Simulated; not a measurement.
System: Co3Ge4Ru, space group R3 (No. 146), 8 atoms in the cell.

```
Co Ge Ru
1.0
     3.33093    1.92311    2.73023
    -3.33093    1.92311    2.73023
     0.00000   -3.84623    2.73023
Co Ge Ru
3 4 1
Direct
  0.37617 0.89056 0.11680
  0.11680 0.37617 0.89056
  0.89056 0.11680 0.37617
  0.09415 0.58377 0.40617
  0.40617 0.09415 0.58377
  0.91567 0.91567 0.91567
  0.58377 0.40617 0.09415
  0.61671 0.61671 0.61671
```

Method: DFT PBE, scalar-relativistic, plane waves, PAW, spin-polarised, 12×12×12 k mesh.

What will the band structure and density of states look like? The path is Γ–T–H2|H0–L–Γ–S0|S2–F–Γ.

A metal: bands cross the Fermi level along this path. The density of states at the Fermi level isn't well fixed here: it changes fast, and within 0.3 eV it runs from 2.1 to 6.8 per eV and cell. The two spin channels differ: the cell has a net moment of 1.1 μB, with spin up in the majority.

The structure is an invented one, so it need not be a known or stable phase.

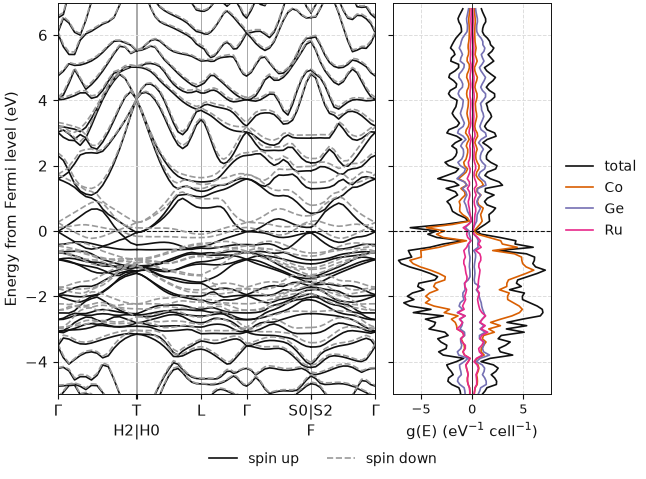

Band structure and density of states. Energies are counted from the Fermi level. The partial curves are projected on Löwdin-orthogonalised atomic shells. Spin-down states are drawn negative.

The run behind this (8 atoms in its input, 3 SCF iterations) took 6.7 min of wall time on 4 threads of Intel Xeon Platinum 8259CL (Skylake/Cascade Lake), with a peak memory of 3.9 GiB. Command: `dft run input.yaml --threads 4 --pin off --max-ram 8192MiB --backend cpu --events-out ev --progress --plain --runs-dir out`. The host was shared, and the program was a development build.
